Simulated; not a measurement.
# GaP (F-43m): phonons and vibrational spectra, part 2 of 3

How does GaP (F-43m) vibrate, and is this structure a minimum?

DFT PBE, scalar-relativistic, plane waves, PAW; PAW set soft_1.

So far, gap on the k-mesh (eV): 1.58 in steps 2, 3 and 4. The relaxed cell has a = 5.507 Å (conventional setting).

**5. Relaxing to small forces for the phonons, k-mesh 12×12×12**

The k mesh is raised to 12×12×12 since a zone-centre run on the first mesh warned that it was too coarse for the force constants, and the cell is relaxed again on it.

Input file input.yaml:

```yaml
crystal:
  lattice:
    - [0.0, 2.7532599317, 2.7532599317]
    - [2.7532599317, 0.0, 2.7532599317]
    - [2.7532599317, 2.7532599317, 0.0]
  atoms:
    - { symbol: Ga, position: [0.0, 0.0, 0.0] }
    - { symbol: P, position: [0.25, 0.25, 0.25] }
kpoints:
  mp_grid: { grid: [12, 12, 12] }
hamiltonian:
  xc: pbe
  pseudopotentials: { kind: paw, paw: { folder: soft_1 } }
scf:
  occupations: { method: fixed }
output:
  forces: true
  stress: true
  eigenvalues: true
relax:
  adjacent_minimum: "off"
  f_tol: 0.001
  max_steps: 60
  cell: { stress_tol: 0.01 }
```

Launch:

```sh
$ dft run input.yaml --threads 4 --pin off --max-ram 10240MiB --backend cpu --events-out ev --progress --plain --runs-dir out
```

Numbers of over 12 decimals in the logs are rounded to 6 here.

The log of the run:

```text
[...]
Crystal: 2 atoms, lattice volume = 41.742 Å³
Basis set: ecut = 420 eV, 869 PW (Γ), exchange–correlation on 54×54×54 points (8 copies of the dense FFT grid, shifted against one another)
Bands: 13, of which v1, the nominal top of the filled ones, is band 9 counted from 1 (8 counted from 0)
Symmetry: 24 space group operations
[...]
k-points: 72 of 1728 (time reversal used)
[...]
k-point 71: bands = [... 5 lower, -2.6672, 0.2760, 3.2593, 3.4170, 11.3851, 11.4205, 12.7038, 12.8426]
--- Relaxed structure (1 steps of the walk, 1 accepted, 1 SCFs on fresh bases) ---
[...]
cell:  # Å, volume = 41.7418 Å³
    - [0.0, 2.7532599317, 2.7532599317]
    - [2.7532599317, 0.0, 2.7532599317]
    - [2.7532599317, 2.7532599317, 0.0]
  atoms:
    - { symbol: Ga, position: [0.0, 0.0, 0.0] }
    - { symbol: P, position: [0.250000, 0.250000, 0.250000] }
[key lines of the parts left out:]
SCF converged after 7 iterations
Free energy (F): -4539.564940 eV
Fermi energy:    6.690326 eV
P = ⅓ Tr σ = 0.0065 GPa (0.065 kbar)
```

The job ended after 1.9 s (4 threads of Intel Xeon Platinum 8488C (Sapphire Rapids), shared host; peak memory 0.42 GiB; 6.6 s of CPU time).

Little changed from the start: no atom moved by 0.005 Å and no cell edge by 0.1 %.

Numbers from this step:

```
pressure : 0.006546 GPa
```

The forces vanish by symmetry and the pressure is 0.007 GPa, within the tolerances set. The cell now holds 20.87 Å³/atom.

**6. Modes at Γ**

The zone centre comes first: it holds the modes that light can see, as far as symmetry allows. The response to a homogeneous field gives the Born charges and the dielectric tensor.

Edit input.yaml of step 5 so:

```diff
@@ -16,9 +16,6 @@
 output:
-  forces: true
-  stress: true
   eigenvalues: true
-relax:
-  adjacent_minimum: "off"
-  f_tol: 0.001
-  max_steps: 60
-  cell: { stress_tol: 0.01 }
+phonons:
+  method: dfpt
+  dielectric: true
+  rigid_motions: translations
```

The log of the run:

```text
[...]
Crystal: 2 atoms, lattice volume = 41.742 Å³
Basis set: ecut = 420 eV, 869 PW (Γ), exchange–correlation on 54×54×54 points (8 copies of the dense FFT grid, shifted against one another)
Bands: 13, of which v1, the nominal top of the filled ones, is band 9 counted from 1 (8 counted from 0)
Symmetry: 24 space group operations
k-points: 280 of 1728 (irreducible under 4 space group operations, time reversal used)
[...]
SCF iter   1: F=—  HF=-4539.704176 eV  |F-HF|=—  |Δ(HF+E_count)|=         —  Δρ=4.52e-2  dr2=6.80e-1  ethr=3.10e-3  ⟨swp⟩=5.0  Hψ=19634  notcnv=0  defer=522
[...]
SCF iter   8: F=-4539.564940 eV  HF=-4539.564940 eV  |F-HF|=3.09e-11  |Δ(HF+E_count)|=   2.25e-8  Δρ=2.36e-7  dr2=1.48e-11  ethr=1.00e-12  ⟨swp⟩=8.1  Hψ=29095  notcnv=0
SCF 1 converged in 8 iterations: F = -4539.564940 eV  dr2 = 1.48e-11
[...]
NSCF: frozen V_eff on 1 k-points
[...]
Bands: 10, of which v1, the nominal top of the filled ones, is band 9 counted from 1 (8 counted from 0)
k-points: 182 of 1728 (irreducible under 6 space group operations, time reversal used)
[...]
Eigensolver: Dense (182 Hₖ)
SCF iter   1: F=—  HF=-4539.564229 eV  |F-HF|=—  |Δ(HF+E_count)|=         —  Δρ=2.01e-4  dr2=6.57e-6  ethr=1.00e-1
[...]
SCF iter   4: F=-4539.564228 eV  HF=-4539.564228 eV  |F-HF|=6.95e-9  |Δ(HF+E_count)|=   7.66e-7  Δρ=5.85e-6  dr2=1.11e-8  ethr=3.40e-9
SCF 1 converged in 4 iterations: F = -4539.564228 eV  dr2 = 1.11e-8
[...]
SCF converged after 8 iterations
Free energy (F): -4539.564940 eV
[...]
Internal energy: -4539.564940 eV  (E = F + TS)
E sigma→0 (E₀):  -4539.564940 eV
Fermi energy:    6.690324 eV
[...]
--- Band table (eV; the first three rows and the last of 280) ---
  k-point 0: bands = [... 5 lower, -5.5743, 6.6903, 6.6903, 6.6903, 8.2684, 10.5840, 10.5840, 10.5840]
  k-point 1: bands = [... 5 lower, -5.4873, 5.7805, 6.5856, 6.5856, 8.8024, 10.7467, 10.7467, 10.7569]
  k-point 2: bands = [... 5 lower, -5.2323, 4.3270, 6.3369, 6.3369, 8.9688, 11.1127, 11.1127, 11.6106]
  k-point 279: bands = [... 5 lower, -2.6672, 0.2760, 3.2593, 3.4170, 11.3850, 11.4205, 12.7038, 12.8426]
[...]
ASR residual: 1.305e-4 → 0.000e0 eV/Å²; symmetrization residual: 1.097e-6 eV/Å²
  ASR residual per site (eV/Å²): 1.31e-4 7.59e-5
  Γ frequencies (cm⁻¹): 0.00 0.00 0.00 344.61 344.61 344.61
  ε∞ (high-frequency dielectric tensor):
       10.618981    -0.000000     0.000000
       -0.000000    10.618981     0.000000
        0.000000     0.000000    10.618981
  ε⁰ (static dielectric tensor: ions relaxed, cell fixed):
       12.851300     0.000000     0.000000
        0.000000    12.851300     0.000000
        0.000000     0.000000    12.851300
  ε⁰ − ε∞ (ionic part):
        2.232319     0.000000     0.000000
        0.000000     2.232319     0.000000
        0.000000     0.000000     2.232319
[...]
Born effective charges Z* (e; rows j = field, columns β = displacement):
    site 0:
         2.19611    0.00000   -0.00000
         0.00000    2.19611    0.00000
         0.00000    0.00000    2.19611
    site 1:
        -2.19611   -0.00000    0.00000
        -0.00000   -2.19611   -0.00000
        -0.00000   -0.00000   -2.19611
  Z* charge neutrality: 2.376e-4 e pre-enforcement
  solved inside a basis spanned on kpoints, on 12×12×12 k-points, its susceptibility summed on 16×16×16: ε∞ is read to err by 3.2e-2, Z* by 1.4e-2 e (field_mesh: kpoints solves on kpoints); Z* is corrected for what the basis lacks
  optical modes at Γ without the LO–TO term, one row a degenerate level:
      ω (cm⁻¹)  modes    IR ((D/Å)²/amu)
        344.61      3            15.5646
  optical modes at Γ + LO–TO along q̂ = [1.0000, 0.0000, 0.0000]:
      ω (cm⁻¹)  modes    IR ((D/Å)²/amu)
        344.61      2            10.3764
        379.10      1             5.1882
  optical modes at Γ + LO–TO along q̂ = [0.0000, 1.0000, 0.0000]:
      ω (cm⁻¹)  modes    IR ((D/Å)²/amu)
        344.61      2            10.3764
        379.10      1             5.1882
  optical modes at Γ + LO–TO along q̂ = [0.0000, 0.0000, 1.0000]:
      ω (cm⁻¹)  modes    IR ((D/Å)²/amu)
        344.61      2            10.3764
        379.10      1             5.1882
```

Run time: 22 s. Hardware: 4 threads; peak memory 0.87 GiB.

Reading the cycles: dr2 is the Hartree energy of the density residual (eV), the measure of convergence; HF is the Harris–Foulkes estimate of the energy, which meets the free energy F at convergence.

Numbers from this step:

| Quantity | Value |
| --- | --- |
| sum-rule residual before enforcement | 1.31e-4 eV/Å² |
| miss of the charge sum rule | 2.38e-4 e |
| estimated error of the dielectric tensor | 0.03204 |
| estimated error of the Born charges | 0.01363 e |
| highest optical mode at the zone centre (no LO-TO term) | 344.6 cm⁻¹ |
| lowest optical zone-centre mode | 344.6 cm⁻¹ |
| top of the zone-centre spectrum with the field | 379.1 cm⁻¹ |

Without the LO-TO term. Patterns of degenerate modes are one choice out of their space. Modes at Γ, with each element's share of the kinetic energy:

| mode | frequency (cm⁻¹) | symmetry | Ga % | P % |
| --- | --- | --- | --- | --- |
| 1 | 0.0 | acoustic | 69 | 31 |
| 2 | 0.0 | acoustic | 69 | 31 |
| 3 | 0.0 | acoustic | 69 | 31 |
| 4 | 344.6 | T2 | 31 | 69 |
| 5 | 344.6 | T2 | 31 | 69 |
| 6 | 344.6 | T2 | 31 | 69 |

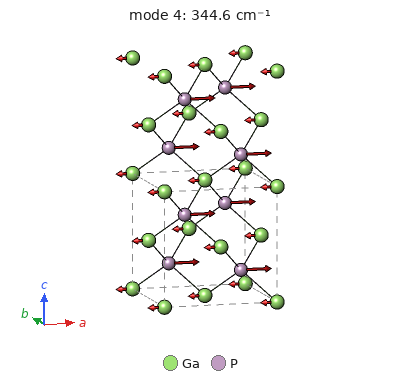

Displacement patterns of mode 4 at Γ; arrows are exaggerated. Bonds to atoms that aren't drawn are left out. 1×1×2 conventional cells are drawn. Some periodic images of atoms are drawn too.

Optical modes at the zone centre, without and with the macroscopic field of the longitudinal modes; each column is sorted by frequency, so a row need not hold one and the same mode. Modes with and without the field, by row:

| rank among optical modes | no field (cm⁻¹) | q along (1, 0, 0) (cm⁻¹) |
| --- | --- | --- |
| 1 | 344.6 | 344.6 |
| 2 | 344.6 | 344.6 |
| 3 | 344.6 | 379.1 |

Born charge (rows field, columns displacement) (e), principal values of the symmetric part by kind of site:

| atom | atoms with these values | low | middle | high | mean |
| --- | --- | --- | --- | --- | --- |
| Ga1 | 1 | 2.20 | 2.20 | 2.20 | 2.20 |
| P2 | 1 | -2.20 | -2.20 | -2.20 | -2.20 |

In full for P2:

```
-2.20  0.00  0.00
 0.00 -2.20  0.00
 0.00  0.00 -2.20
```

High-frequency dielectric tensor:

```
10.62  0.00  0.00
 0.00 10.62  0.00
 0.00  0.00 10.62
```

Static dielectric tensor (ions relaxed, fixed cell):

```
12.85  0.00  0.00
 0.00 12.85  0.00
 0.00  0.00 12.85
```

Transverse modes. Infrared lines, with heights relative to the strongest:

| position (cm⁻¹) | label | relative intensity |
| --- | --- | --- |
| 345 | T2 | 100 |

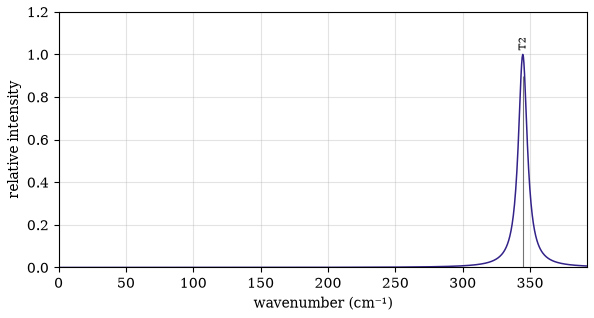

The infrared spectrum, broadened with Lorentzians of width 8 cm⁻¹; bars mark the lines.

Before it was imposed, the acoustic sum rule was missed by 1.3e-4 eV/Å² and the charge sum rule by 2.4e-4 e. Small misses are needed for a sound result but don't prove that mesh and cutoff are converged. Against the first mesh the highest mode moved by -0.1 cm⁻¹. The lowest optical mode is real, 345 cm⁻¹.

The log warns of the k mesh: “the force constants stand on the 12×12×12 k-mesh, whose period is 12.45 times the interband length at k = (0.0000, 0.0000, 0.0000), direct gap 1.578 eV, under 14: take them and everything formed from them as unconverged”.

**7. Response at finite wavevector**

Stability and thermal properties need the whole zone. Linear response on a 4×4×4 q mesh gives force constants as far as a supercell of that size would, and the tensors from the zone-centre run are typed in so that the long-range dipole term is interpolated apart.

input.yaml, the sections that differ from step 6:

```yaml
phonons:
  method: dfpt
  qmesh: [4, 4, 4]
  temperatures: { t_max: 1000, t_step: 50 }
  qpath:
    path:
      - [[0.0, 0.0, 0.0], [-0.5, -0.5, 0.0], [-0.375, -0.375, 0.25]]
      - [[-0.375, 0.0, 0.375], [0.0, 0.0, 0.0], [0.0, 0.0, 0.5], [-0.5, -0.25, 0.25], [-0.5, -0.5, 0.0]]
    npoints: 10
  non_analytic_term:
    high_frequency_dielectric_tensor: [[10.619, 0.0, 0.0], [0.0, 10.619, 0.0], [0.0, 0.0, 10.619]]
    born_effective_charges:
      - { species: Ga, tensor: [[2.1961, 0.0, 0.0], [0.0, 2.1961, 0.0], [0.0, 0.0, 2.1961]] }
      - { species: P, tensor: [[-2.1961, 0.0, 0.0], [0.0, -2.1961, 0.0], [0.0, 0.0, -2.1961]] }
    source: "zone-centre run at this cell"
# crystal, kpoints, hamiltonian, scf, output: as in step 6
```

The log of the run:

```text
Warning: phonons: the dynamical matrix that this run interpolates holds no multipole term above the dipole-dipole one, and a site of this crystal is no centre of inversion, so its interpolated transverse optical and acoustic branches and sound speeds can stay off near Gamma, and the density of states and the thermodynamics with them. What a run solves at a wave vector of phonons.qpoints, Gamma apart, where the deck admits one, is free of this, and under fd what a larger phonons.supercell samples
[...]
Crystal: 2 atoms, lattice volume = 41.742 Å³
Basis set: ecut = 420 eV, 869 PW (Γ), exchange–correlation on 54×54×54 points (8 copies of the dense FFT grid, shifted against one another)
Bands: 13, of which v1, the nominal top of the filled ones, is band 9 counted from 1 (8 counted from 0)
Symmetry: 24 space group operations
k-points: 72 of 1728 (time reversal used)
[...]
SCF iter   1: F=—  HF=-4539.704152 eV  |F-HF|=—  |Δ(HF+E_count)|=         —  Δρ=4.52e-2  dr2=6.80e-1  ethr=3.10e-3  ⟨swp⟩=5.0  Hψ=5056  notcnv=0  defer=129
[...]
SCF iter   9: F=-4539.564940 eV  HF=-4539.564940 eV  |F-HF|=1.82e-12  |Δ(HF+E_count)|=  4.00e-11  Δρ=6.72e-8  dr2=9.88e-13  ethr=1.00e-12  ⟨swp⟩=8.9  Hψ=6294  notcnv=0
SCF 1 converged in 9 iterations: F = -4539.564940 eV  dr2 = 9.88e-13
[...]
DFPT response loops at q = (0, 0, 0) (fractional): preconditioner auto → none (the input reference at scf.mixing.eps_inf says where Resta's filter doesn't serve); β = 0.50; Broyden in place of MSR1
[...]
SCF converged after 9 iterations
Free energy (F): -4539.564940 eV
[...]
Internal energy: -4539.564940 eV  (E = F + TS)
E sigma→0 (E₀):  -4539.564940 eV
Fermi energy:    6.690327 eV
[...]
--- Band table (eV; the first three rows and the last of 72) ---
  k-point 0: bands = [... 5 lower, -5.5743, 6.6903, 6.6903, 6.6903, 8.2684, 10.5840, 10.5840, 10.5840]
  k-point 1: bands = [... 5 lower, -5.4873, 5.7805, 6.5856, 6.5856, 8.8024, 10.7467, 10.7467, 10.7569]
  k-point 2: bands = [... 5 lower, -5.2323, 4.3270, 6.3369, 6.3369, 8.9688, 11.1127, 11.1127, 11.6106]
  k-point 71: bands = [... 5 lower, -2.6672, 0.2760, 3.2593, 3.4170, 11.3851, 11.4205, 12.7038, 12.8426]
--- Phonons (Γ-DFPT): 2 representative perturbations + reference (Σ response iterations 6) ---
  ASR residual: 8.397e-5 → 0.000e0 eV/Å²; symmetrization residual: 6.096e-7 eV/Å²
  ASR residual per site (eV/Å²): 8.40e-5 1.92e-5
  Γ frequencies (cm⁻¹): 0.00 0.00 0.00 344.61 344.61 344.61
--- Phonons (arbitrary-q DFPT): 8 irreducible q on the 4×4×4 mesh ---
  q = [0.0000, 0.0000, 0.0000] (star 1, of the zone-centre solve; hermiticity 1.30e-7, symmetrization 5.19e-12): -0.00 -0.00 0.00 344.61 344.61 344.61
  q = [0.0000, 0.0000, 0.2500] (star 8, 2 solved perturbations on 936 of 1728 k-point pairs; hermiticity 1.50e-7, symmetrization 2.64e-12): 65.89 65.89 154.12 341.74 341.74 368.14
[...]
q = [0.0000, 0.2500, 0.2500] (star 6, 4 solved perturbations in 1608 linear systems a pass and spin channel, the states on 510 of 1728 k-point pairs; hermiticity 6.27e-7, symmetrization 2.11e-13): 87.48 87.48 158.66 339.81 339.81 369.96
[...]
sum rule: each row above includes the acoustic sum rule's correction from the zone centre's row sums; it moved no ω² by more than (0.57 cm⁻¹)²
  mesh force constants: q→R imaginary residual 1.71e-18; ASR residual 8.397e-5 → 0.000e0 eV/Å²; symmetrization residual 5.329e-15 eV/Å²
  interpolated dispersion: 63 rows × 6 modes
  density of states and harmonic sums: on the 20×20×20 q-mesh, interpolated from the force constants of a 4×4×4 supercell (with the dipole–dipole term of supplied tensors)
  largest difference from the sums on the solved wave vectors: F 1.04e-2 eV, S 1.44e-5 and C_V 4.00e-6 eV/K
  zero-point energy: 0.088781 eV/cell   skipped modes (ω ≤ 0): 3   left out of the sums: 6.25e-5 of the cell's modes: C_V's classical limit lies that fraction below 3 k_B per atom; for a crystal, a wire or a layer, F and S can be off by more, and a phonons.interpolated_qmesh denser along its periods is the remedy for the sampling
```

It took 2 min on 4 threads; peak memory 2.3 GiB; 7.6 min of CPU time.

This step gave:

```yaml
sum_rule_residual_before_enforcement: 8.40e-5 eV/Å²
lowest_frequency_on_the_path: 0 cm⁻¹
highest_frequency_on_the_path_or_at_a_solved_wavevector: 379.1 cm⁻¹
mean_frequency: 238.7 cm⁻¹
debye_temperature_second_moment: 491 K
logarithmic_mean_frequency: 205.8 cm⁻¹
lowest_mode_on_the_q_mesh_acoustic_modes_at_gamma_apart: 65.89 cm⁻¹
zero_point_energy_per_atom: 44.39 meV
heat_capacity_at_300_k: 21.98 J/(mol atoms K)
vibrational_entropy_at_300_k: 26.85 J/(mol atoms K)
edges_of_the_widest_gap_between_branches_on_path_and_mesh: 241.2, 311.4 cm⁻¹
```

Frequencies (cm⁻¹) solved at each irreducible wavevector; negative means imaginary. Frequencies by wavevector, by row:

| q in reciprocal lattice units | star | mode 1 | mode 2 | mode 3 | mode 4 | mode 5 | mode 6 |
| --- | --- | --- | --- | --- | --- | --- | --- |
| 0 0 0 | 1 | 0 | 0 | 0 | 344.6 | 344.6 | 344.6 |
| 0 0 0.25 | 8 | 65.9 | 65.9 | 154.1 | 341.7 | 341.7 | 368.1 |
| 0 0 -0.5 | 4 | 80.2 | 80.2 | 224.3 | 341.7 | 341.7 | 351.6 |
| 0 0.25 0.25 | 6 | 87.5 | 87.5 | 158.7 | 339.8 | 339.8 | 370 |
| 0 0.25 -0.5 | 24 | 97.9 | 126 | 204.5 | 326.4 | 339.7 | 368.4 |
| 0 0.25 -0.25 | 12 | 92.9 | 125.5 | 184.3 | 327.7 | 338.1 | 371.9 |
| 0 -0.5 -0.5 | 3 | 101.7 | 101.7 | 241.2 | 341.2 | 341.2 | 348.6 |
| 0.25 -0.5 -0.25 | 6 | 118.8 | 138.6 | 207.1 | 311.4 | 343.1 | 372.6 |

Interpolated from a 4×4×4 q mesh, with the LO-TO term (at Γ the limit along the path; where Γ stands inside the path, tables give the limit on arrival). The phonon branches at the labelled points (cm⁻¹):

| point | branch 1 | branch 2 | branch 3 | branch 4 | branch 5 | branch 6 |
| --- | --- | --- | --- | --- | --- | --- |
| Γ | 0 | 0 | 0 | 345 | 345 | 379 |
| X | 102 | 102 | 241 | 341 | 341 | 349 |
| U | 105 | 128 | 217 | 319 | 339 | 372 |
| jump to K | 105 | 128 | 217 | 319 | 339 | 372 |
| Γ | 0 | 0 | 0 | 345 | 345 | 379 |
| L | 80 | 80 | 224 | 342 | 342 | 352 |
| W | 119 | 139 | 207 | 311 | 343 | 373 |
| X | 102 | 102 | 241 | 341 | 341 | 349 |

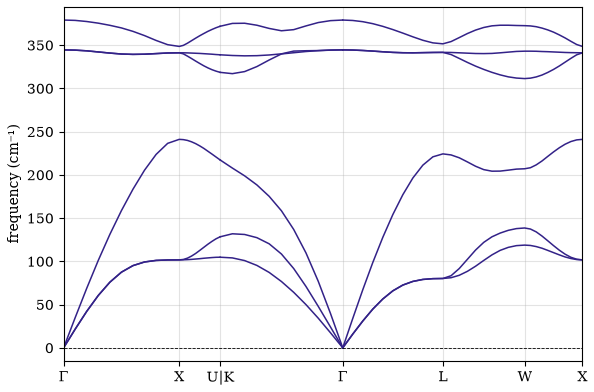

Phonon branches along the path.

The phonon density of states has structure finer than the step of the table below, so its rows give means over 25 cm⁻¹, whole bins alone (the curve runs from 2.5 to 378 cm⁻¹). Peaks (cm⁻¹: height): 102.5: 0.0542, 207.5: 0.0345, 342.5: 0.170, 367.5: 0.0843.

Tetrahedra on a 20×20×20 mesh, mean over bins of 5 cm-1. Interpolated from a 4×4×4 q mesh. Phonon density of states against wavenumber; means over each step:

| wavenumber (cm⁻¹) | phonon density of states (1/cm⁻¹/cell) |
| --- | --- |
| 25 | 6.2e-4 |
| 50 | 0.00302 |
| 75 | 0.0146 |
| 100 | 0.0394 |
| 125 | 0.0250 |
| 150 | 0.00318 |
| 175 | 0.00618 |
| 200 | 0.0211 |
| 225 | 0.00675 |
| 250 | 1.5e-4 |
| 275 | 0 |
| 300 | 6.3e-4 |
| 325 | 0.0352 |
| 350 | 0.0501 |

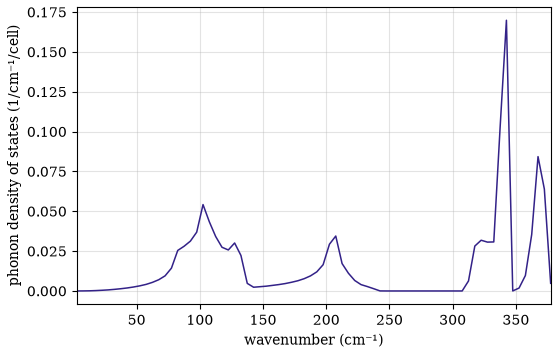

Phonon density of states against wavenumber.

The partial phonon density of states has structure finer than the step of the table below, so its rows give means over 25 cm⁻¹, whole bins alone (the curve runs from -10 to 400 cm⁻¹). Peaks (cm⁻¹: height): Ga 103.4: 0.0391, 206.5: 0.0312, 340.6: 0.0373, 368.9: 0.0117; P 340.6: 0.128, 368.9: 0.0611.

Phonopy on the run's constants, 17x17x17 mesh, Gaussian sigma 2.9 cm-1. Interpolated from a 4×4×4 q mesh. The partial phonon density of states by wavenumber; means over each step; values in 1/cm⁻¹/cell:

| wavenumber (cm⁻¹) | Ga | P |
| --- | --- | --- |
| 25 | 4.5e-4 | 1.9e-4 |
| 50 | 0.00220 | 8.8e-4 |
| 75 | 0.0110 | 0.00373 |
| 100 | 0.0308 | 0.00813 |
| 125 | 0.0207 | 0.00438 |
| 150 | 0.00267 | 7.3e-4 |
| 175 | 0.00517 | 0.00104 |
| 200 | 0.0192 | 0.00141 |
| 225 | 0.00684 | 2.4e-4 |
| 250 | 2.1e-4 | 2.0e-6 |
| 275 | 0 | 0 |
| 300 | 1.9e-5 | 9.0e-4 |
| 325 | 0.00469 | 0.0312 |
| 350 | 0.0107 | 0.0393 |
| 375 | 0.00535 | 0.0279 |

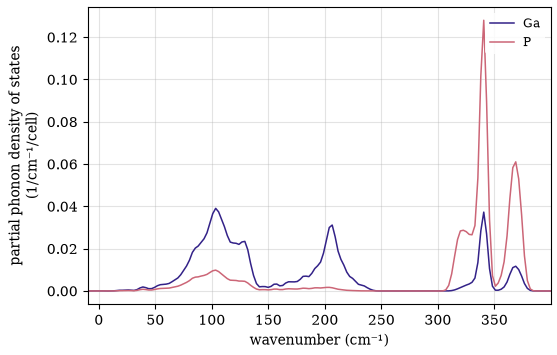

Partial phonon density of states, plotted against wavenumber.

Second derivatives of the energy by pair, one row for each kind of neighbour of each atom listed. Each entry sums the pair over the periodic images of the supercell that the q mesh stands for, and in a polar crystal it holds the long-range dipole part too. Force constants by pair, by row:

| atom | neighbour | distance (Å) | third of the trace (eV/Å²) | along the pair's line (eV/Å²) |
| --- | --- | --- | --- | --- |
| Ga1 | itself | 0 | 9.754 | – |
| Ga1 | P | 2.384 | -2.431 | -5.75 |
| Ga1 | Ga | 3.894 | 0.0283 | -0.5488 |
| Ga1 | P | 4.566 | 0.0042 | 0.092 |
| Ga1 | Ga | 5.507 | -0.0181 | -0.059 |
| Ga1 | P | 6.001 | -0.0065 | 0.1434 |
| Ga1 | Ga | 6.744 | -0.0289 | -0.08 |
| Ga1 | P | 7.153 | 0.0122 | 0.0257 |
| Ga1 | P | 7.153 | 0.0085 | 0.024 |
| P2 | itself | 0 | 11.56 | – |
| P2 | Ga | 2.384 | -2.431 | -5.75 |
| P2 | P | 3.894 | -0.1393 | -0.592 |
| P2 | Ga | 4.566 | 0.0042 | 0.092 |
| P2 | P | 5.507 | -0.0055 | -0.0239 |
| P2 | Ga | 6.001 | -0.0065 | 0.1434 |
| P2 | P | 6.744 | -0.0073 | -0.0301 |
| P2 | Ga | 7.153 | 0.0122 | 0.0257 |
| P2 | Ga | 7.153 | 0.0085 | 0.024 |

Harmonic thermodynamic functions per atom, from the density of states. Interpolated from a 4×4×4 q mesh. Thermodynamic functions, by row:

| T (K) | F_vib (meV/atom) | S (J/mol-atom/K) | C_V (J/mol-atom/K) |
| --- | --- | --- | --- |
| 0 | 44.39 | 0 | 0 |
| 50 | 44.07 | 2.264 | 4.972 |
| 100 | 41.5 | 7.773 | 11.43 |
| 200 | 27.73 | 18.47 | 19.11 |
| 300 | 4.05 | 26.85 | 21.98 |
| 400 | -27.28 | 33.36 | 23.19 |
| 500 | -64.66 | 38.6 | 23.79 |
| 600 | -107 | 42.98 | 24.13 |
| 700 | -153.5 | 46.71 | 24.34 |
| 800 | -203.7 | 49.97 | 24.48 |
| 900 | -257 | 52.86 | 24.58 |
| 1000 | -313.1 | 55.45 | 24.64 |

Harmonic mean-square displacement, third of the trace. Interpolated from a 4×4×4 q mesh. Mean square displacements, by row:

| T (K) | Ga1 U_eq (Å²) | P2 U_eq (Å²) |
| --- | --- | --- |
| 0 | 0.00183 | 0.00225 |
| 100 | 0.00298 | 0.00308 |
| 300 | 0.00757 | 0.00664 |
| 600 | 0.01486 | 0.01265 |

Symmetry leaves 8 wavevectors to solve. The lowest mode among them, the acoustic zeros apart, lies at q = (0, 0, 0.25) and is real, 65.9 cm⁻¹.

(Continued in part 3 of 3.)

[Logs are printed without paths, hosts, clocks, repeated set-up lines and the standing remarks that a program may print on its own settings, such as how far it seeks lower states.]

[Hosts, paths, dates, database ids (printed as entryN), source tags and the programs' standing remarks are cut or masked in the printed files.]
